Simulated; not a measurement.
# Single-point calculation, with input and output: SiO2

- system: SiO2 (9 atoms in the cell)
- method: DFT PBE, scalar-relativistic, plane waves, PAW, no spin polarisation

The structure derives from an entry of the Crystallography Open Database. Figures and captions count atoms from 1; the log counts them from 0 in places.

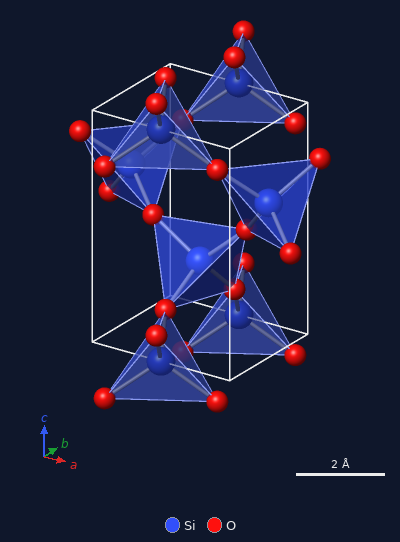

*The input geometry (polyhedral view of the cell of the calculation, seen slightly off an axis; polyhedra are completed across the faces of the cell). An atom can appear more than once, as a periodic image.*

**Input file**
```yaml
crystal:
  lattice:
    - [4.997101929, 0.0, 0.0]
    - [-2.4985509645, 4.3276172158, 0.0]
    - [0.0, 0.0, 5.4574]
  atoms:
    - { symbol: Si, position: [0.5, 0.0, 0.0] }
    - { symbol: Si, position: [0.5, 0.5, 0.3333333333] }
    - { symbol: Si, position: [0.0, 0.5, 0.6666666667] }
    - { symbol: O, position: [0.4155, 0.20775, 0.1666666667] }
    - { symbol: O, position: [0.20775, 0.4155, 0.5] }
    - { symbol: O, position: [0.79225, 0.20775, 0.8333333333] }
    - { symbol: O, position: [0.5845, 0.79225, 0.1666666667] }
    - { symbol: O, position: [0.79225, 0.5845, 0.5] }
    - { symbol: O, position: [0.20775, 0.79225, 0.8333333333] }
basis:
  ecutwfc: 420
kpoints:
  mp_grid: { grid: [6, 6, 6] }
hamiltonian:
  xc: pbe
scf:
  occupations: { method: gaussian, width: 0.05 }
output:
  forces: true
  stress: true
  eigenvalues: true
  write_density: true
  write_potential: true
  elf: true
  volumetric_format: npy
```

Run on 4 threads of Arm Neoverse V2, 24 GiB of memory available, shared host.

Command:
```bash
dft run input.yaml --threads 4 --pin off --max-ram 9216MiB --backend cpu --events-out ev --progress --plain --runs-dir out
```

**What the program printed**
```
Engine: dft, aarch64-unknown-linux-gnu
Pseudopotentials: kind: paw
Pseudopotential: Si, paw, valence charge 4, recommended cutoff 420 eV (normal), Si.paw
Pseudopotential: O, paw, valence charge 6, recommended cutoff 420 eV (normal), O.paw
Functional definition: PBE
  parameter kappa = 0.804
  parameter beta = 0.06672455060314922
  exchange = pbe_x(kappa = kappa, mu = beta*pi^2/3)
  correlation = pbe_c(beta = beta)
Crystal: 9 atoms, lattice volume = 118.019 Å³
Basis set: ecut = 420 eV, 2317 PW (Γ), exchange–correlation on 72×72×80 points (8 copies of the dense FFT grid, shifted against one another)
Bands: 33, of which v1, the nominal top of the filled ones, is band 24 counted from 1 (23 counted from 0)
Symmetry: 12 space group operations
Space group: P6222 (ITA 180), of the structure as read, at distance tolerance 4.9e-5 Å
k-points: 28 of 216 (time reversal used)
Non-local potential: Si, projectors of the file, l = 0: 2, l = 1: 2, l = 2: 2
Non-local potential: O, projectors of the file, l = 0: 2, l = 1: 2, l = 2: 1
PAW form: soft (Blöchl's): semilocal exchange-correlation on the pseudo side does not see the compensation charge
PAW one-centre angular grid: Si, 110 points (default); XC on 64 Gauss nodes
PAW one-centre angular grid: O, 110 points (default); XC on 64 Gauss nodes
Initial density: superposition of atomic densities (neutral atoms: chi_scale 0, normalization atom), corrected by the library's trained network
Initial wavefunctions: pseudopotential atomic-orbital guess
Functional: x = pbe(κ = 0.804, μ = 0.2195149727645171), c = pbe(β = 0.06672455060314922)
SCF iter   1: F=—  HF=-5321.885226 eV  |F-HF|=—  |Δ(HF+E_count)|=         —  Δρ=1.45e-3  dr2=1.42e-3  ethr=1.77e-3  ⟨swp⟩=6.8  Hψ=5045  notcnv=0  defer=21
preconditioner: auto → Resta (q_TF=auto, 2.348 Å⁻¹)  ε∞=2.9  [insulator: Δε(μ)=5.916 eV  Ē_g=17.215 eV  σ=0.050 eV  W_gap=1.00  n_scr=22 (ndim 8)  ℏωp=23.7 eV  f_vac=0.181  D(μ)=0.00/eV (n_scr^D=0)  ε∞_Penn≈2.9]
SCF iter   2: F=—  HF=-5321.887607 eV  |F-HF|=—  |Δ(HF+E_count)|=   2.38e-3  Δρ=6.16e-4  dr2=1.60e-4  ethr=2.95e-6  ⟨swp⟩=2.6  Hψ=1972  notcnv=0  defer=39
SCF iter   3: F=—  HF=-5321.888019 eV  |F-HF|=—  |Δ(HF+E_count)|=   4.13e-4  Δρ=2.26e-4  dr2=3.02e-5  ethr=3.34e-7  ⟨swp⟩=2.9  Hψ=1670  notcnv=0  defer=39
SCF iter   4: F=—  HF=-5321.888051 eV  |F-HF|=—  |Δ(HF+E_count)|=   3.16e-5  Δρ=3.95e-5  dr2=1.25e-6  ethr=6.30e-8  ⟨swp⟩=2.0  Hψ=1518  notcnv=0  defer=39
SCF iter   5: F=—  HF=-5321.888053 eV  |F-HF|=—  |Δ(HF+E_count)|=   1.54e-6  Δρ=9.50e-6  dr2=1.43e-7  ethr=2.60e-9  ⟨swp⟩=2.9  Hψ=1739  notcnv=0  defer=39
SCF iter   6: F=-5321.888053 eV  HF=-5321.888053 eV  |F-HF|=6.95e-9  |Δ(HF+E_count)|=   1.86e-7  Δρ=1.89e-6  dr2=6.45e-9  ethr=2.08e-10  ⟨swp⟩=15.0  Hψ=6727  notcnv=0
SCF 1 converged in 6 iterations: F = -5321.888053 eV  dr2 = 6.45e-9
  greatest PAW one-centre occupation: 0.864 electrons in one spin orbital (limit 2), on the O atom at site 8 (counted from 0), in its partial waves of l = 0
```

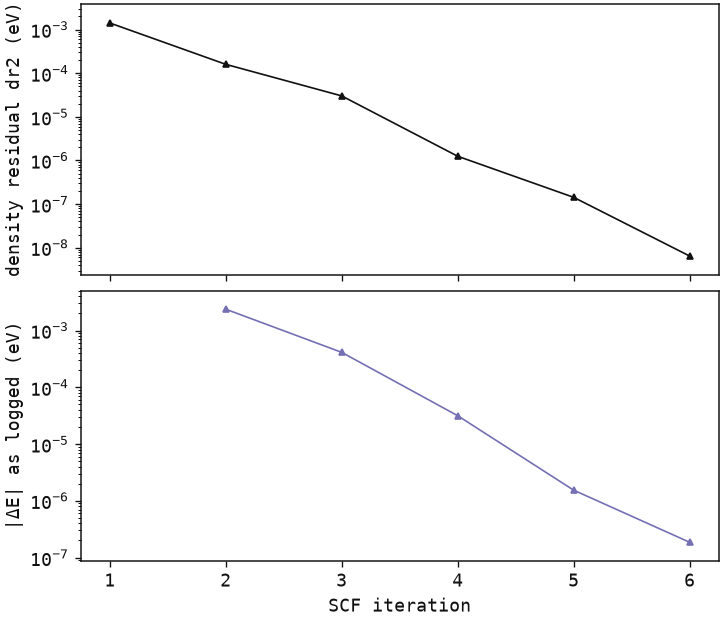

*Convergence of the self-consistent field: density residual dr2 and size of the energy change against the SCF iteration.*

The residual falls at every step.

```
SCF converged after 6 iterations
Free energy (F): -5321.888053 eV
Harris-Foulkes:  -5321.888053 eV  (|F-HF|=6.95e-9)
Internal energy: -5321.888053 eV  (E = F + TS)
E sigma→0 (E₀):  -5321.888053 eV
Fermi energy:    5.167013 eV
--- Per-component energies (eV) ---
  E_band       = -230.465251
  E_kinetic    = 1217.746292
  E_local      = -3146.284604  (includes V_loc(G=0)·N_el)
  E_nonlocal   = 363.630486
  E_hartree    = 1140.367329
  E_xc         = -615.056563
  E_vxc        = -714.162511  (∫ρ·V_xc dr)
  E_paw        = -2495.913368  (= ΣΔE_a)
  E_vpaw       = -232.145011  (= ΣTr[D̂ρ^β])
  E_aug_tail   = 0.015813  (compensation charges beyond the density's cutoff)
  E_ewald      = -1786.393438
  E_smearing   = -0.000000  (= −TS)
  E_closure    = 0.000000  (closes the sum)
  Σ components = -5321.888053   (vs F -5321.888053, Δ=0.00e0)
--- Forces (eV/Å), atoms counted from 1 ---
  atom   1  Si     0.00000000    -0.00000000     0.00000000
  atom   2  Si     0.00000000     0.00000000    -0.00000000
  atom   3  Si     0.00000000     0.00000000     0.00000000
  atom   4  O     -0.43980905    -0.25392387     0.00000000
  atom   5  O      0.00000000    -0.50784774    -0.00000000
  atom   6  O      0.43980905    -0.25392387    -0.00000000
  atom   7  O      0.43980905     0.25392387     0.00000000
  atom   8  O     -0.00000000     0.50784774    -0.00000000
  atom   9  O     -0.43980905     0.25392387    -0.00000000
  max |Σ_I F_I| component: 1.11e-16 eV/Å
--- Stress (GPa, compression-positive) ---
       12.852732       0.000000      -0.000000
        0.000000      12.852732       0.000000
        0.000000      -0.000000      13.038451
  P = ⅓ Tr σ = 12.9146 GPa (129.146 kbar)
--- Band table (eV; the first three rows and the last of 28) ---
  k-point 0: bands = ["-17.4175", "-15.8791", "-15.8791", "-15.2446", "-15.2084", "-15.2084", "-6.4057", "-6.4057", "-3.6254", "-3.3048", "-3.2109", "-3.2109", "-0.8297", "-0.7822", "-0.7822", "-0.4440", "0.4260", "0.4327", "0.4327", "1.1659", "1.1659", "1.7120", "1.7120", "2.0053", "8.1309", "11.4028", "11.4028", "11.6910", "11.6910", "12.9304", "13.5408", "14.7531", "15.7825"]
  k-point 1: bands = ["-17.3647", "-16.2651", "-15.5301", "-15.2414", "-15.2099", "-15.2094", "-7.0384", "-5.6631", "-3.6593", "-3.4960", "-3.4097", "-2.8740", "-0.8501", "-0.7706", "-0.6357", "-0.3621", "0.2895", "0.3759", "0.4241", "0.7141", "1.3493", "1.5568", "2.0224", "2.0378", "8.3890", "11.1934", "11.3530", "11.5721", "12.0740", "13.1106", "13.4405", "14.5871", "15.5105"]
  k-point 2: bands = ["-17.2093", "-16.6380", "-15.2801", "-15.2332", "-15.2144", "-15.2118", "-7.4689", "-4.9073", "-3.7248", "-3.7228", "-3.6802", "-2.5775", "-0.7861", "-0.6242", "-0.4924", "-0.1628", "-0.0024", "0.2520", "0.2728", "0.3586", "1.0737", "1.8228", "2.1193", "2.1872", "9.0760", "10.8486", "10.9560", "11.7861", "12.6010", "12.9908", "13.6066", "14.4617", "14.9969"]
  k-point 27: bands = ["-16.8918", "-16.2087", "-16.2087", "-15.2576", "-15.2366", "-15.2366", "-5.8198", "-5.8198", "-4.7469", "-3.1553", "-3.1553", "-2.9519", "-1.1675", "-0.7984", "-0.7984", "-0.0267", "0.1208", "0.1208", "1.1506", "1.1506", "1.2672", "1.2873", "1.5067", "1.5067", "11.4237", "11.8423", "11.8423", "12.0821", "12.6704", "12.6704", "12.9839", "12.9839", "13.9272"]
```

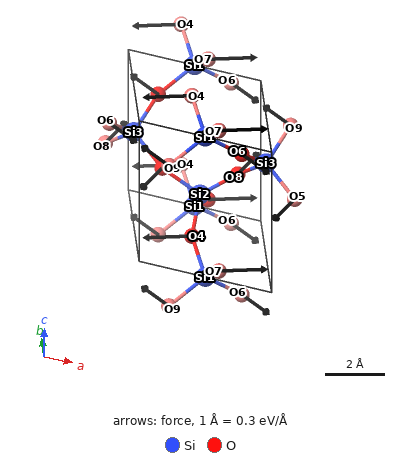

*Forces on the atoms as black arrows (ball-and-stick view of the cell of the calculation, seen at an oblique angle; neighbours outside the cell are drawn fainter; atoms are numbered from 1 in the order of the input).*

The largest act on all 6 O atoms (0.51 eV/Å). The geometry is not a stationary point of this energy.

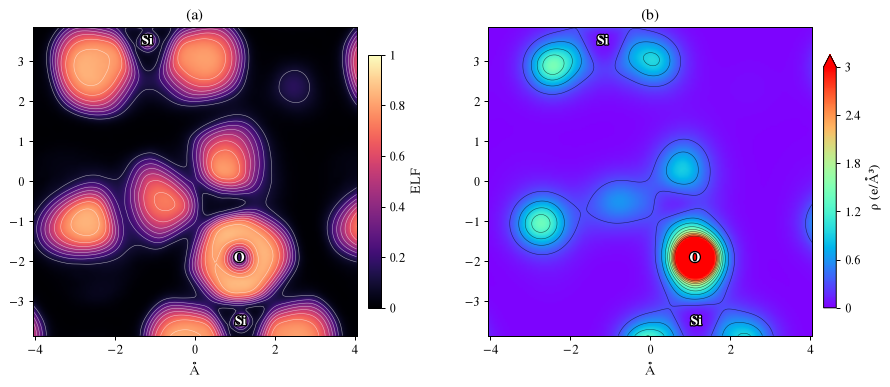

*(a) electron localisation function; (b) valence pseudo-density on the (111) plane of the conventional cell.*

Atoms in the plane: Si and O. Away from the nuclei the density in this plane falls to 0.009 e/Å³ at its lowest. In a PAW calculation such maps are meaningful between the atoms, not at the nuclei.

**Key numbers**

```csv
quantity,value
outcome,converged
space group (tolerance 0.01 Å),P6₂22 (180)
electrons treated,48
free energy,−5321.8881 eV
Fermi energy,5.167 eV
gap on the k-point mesh,5.93 eV
pressure,12.91 GPa
largest force (length of the vector),0.508 eV/Å
wall time,3.6 s (CPU time 13 s)
peak memory,0.38 GiB
```

**Notes**

The cell is under a pressure of 12.9 GPa at this level, so it is not at its equilibrium volume.
